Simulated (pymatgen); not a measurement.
# One pattern, four candidates

The powder pattern below belongs to one of these crystals of the zinc blende type: ZnSe (a = 5.67 Å), InSb (a = 6.48 Å), InAs (a = 6.06 Å) or GaP (a = 5.45 Å). It was simulated for Co Kα radiation (1.7903 Å). Which one?

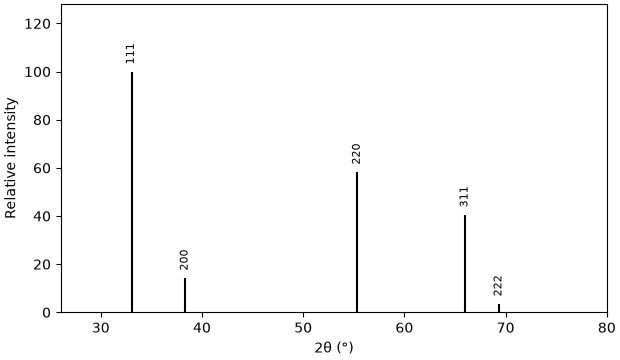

**Answer.** (311) stands at 2θ = 66.01°, so d = 1.7903 / (2 sin 33.005°) = 1.643 Å and a = d√11 = 5.45 Å. That is GaP.

Measured cost: 1.4 s on 1 thread of Arm Neoverse V2, shared host (pymatgen, X-ray powder pattern, GaP).
